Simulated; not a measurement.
# EuPtAs: the cost of one run

Program: an electronic-structure code. Level of theory: DFT PBE+U (U_eff = 6 eV on Eu 4f), scalar-relativistic, plane waves, PAW. These are calculated values, not measurements.

These runs use a low cutoff (300 eV) and a coarse mesh on purpose, to show what cheap settings give: their numbers aren't properties of the material.

## 1. The starting structure

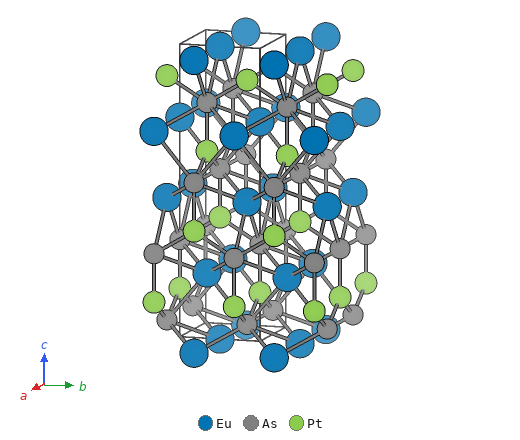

The starting structure, seen slightly off an axis (europium blue, arsenic grey, platinum green). 2×2×1 cells are drawn. Atoms on the faces are drawn again on the opposite ones. The cell drawn here is the conventional one.

Structure file:

```xyz
6
Lattice="-2.1158 2.1158 7.4732 2.1158 -2.1158 7.4732 2.1158 2.1158 -7.4732" Properties=species:S:1:pos:R:3 pbc="T T T"
Eu    0.0000    0.0000   11.2029
Eu    2.1158    0.0000    7.4663
As    0.0000    0.0000    4.9548
As    2.1158    0.0000    1.2182
Pt    0.0000    2.1158    6.2182
Pt    0.0000    0.0000    2.4816
```

Starting moments: Eu 7.00 μB.

## 2. First run, at the start cell

The input, input.yaml:

```yaml
crystal:
  lattice:
    - [-2.1158131556, 2.1158131556, 7.4732050028]
    - [2.1158131556, -2.1158131556, 7.4732050028]
    - [2.1158131556, 2.1158131556, -7.4732050028]
  atoms:
    - { symbol: Eu, position: [0.74953758, 0.74953758, 0.0], spin: 7.0 }
    - { symbol: Eu, position: [0.49953758, 0.99953758, 0.5], spin: 7.0 }
    - { symbol: As, position: [0.33150603, 0.33150603, 0.0] }
    - { symbol: As, position: [0.08150603, 0.58150603, 0.5] }
    - { symbol: Pt, position: [0.91603045, 0.41603045, 0.5] }
    - { symbol: Pt, position: [0.16603045, 0.16603045, 0.0] }
basis:
  ecutwfc: 300
  ecutrho_ratio: 4
kpoints:
  mp_grid: { grid: [5, 5, 5] }
hamiltonian:
  xc: pbe
  hubbard: { sites: [{ species: Eu, l: f, u_eff: 6.0 }] }
scf:
  occupations: { method: gaussian, width: 0.05 }
output:
  forces: true
  stress: true
  eigenvalues: true
  populations: true
  hubbard: { sites: [{ species: Eu, l: f }] }
magnetization:
  spin_polarized: true
```

The run is started by

```
dft run input.yaml --threads 4 --pin off --max-ram 10240MiB --backend cpu --events-out ev --progress --plain --runs-dir out
```

**Question.** How long does this run take on 4 threads of Arm Neoverse V1, shared host, and how much memory does it need?

About 25 s, with a peak of 0.62 GiB.
